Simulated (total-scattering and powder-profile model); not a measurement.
# Distances between atoms in TiNi: the function G(r)

TiNi in the cubic space group Pm3̄m, with a = 3.015 Å. The reduced pair distribution function G(r) below was computed from this structure for X-rays, with data up to Q = 24 Å⁻¹.

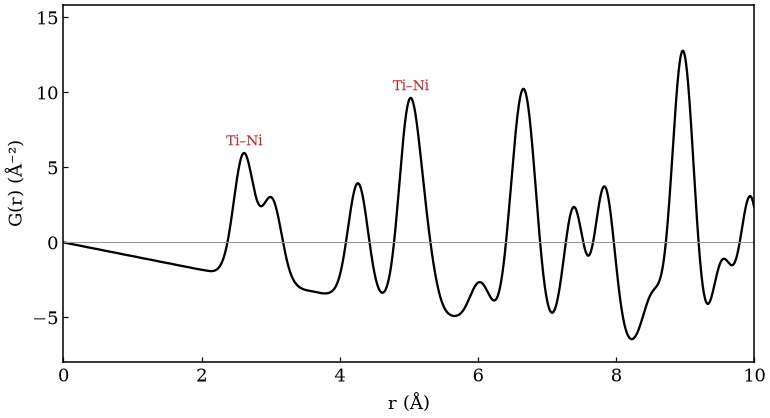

Ti–Ni pairs make the first peak, at 2.61 Å. In the structure Ti has eight Ni neighbours at 2.61 Å. Next come Ni–Ni pairs at 3.02 Å and Ti–Ti pairs at 3.02 Å. Below the first distance there are no pairs, so G(r) falls along −4πρ₀r, here with ρ₀ = 0.073 atoms/Å³.

| pair | distance (Å) | neighbours per first atom |
| --- | --- | --- |
| Ti–Ni | 2.61 | 8 |
| Ni–Ni | 3.02 | 6 |
| Ti–Ti | 3.02 | 6 |
| Ni–Ni | 4.26 | 12 |
| Ti–Ti | 4.26 | 12 |
| Ti–Ni | 5.00 | 24 |
| Ni–Ni | 5.22 | 8 |
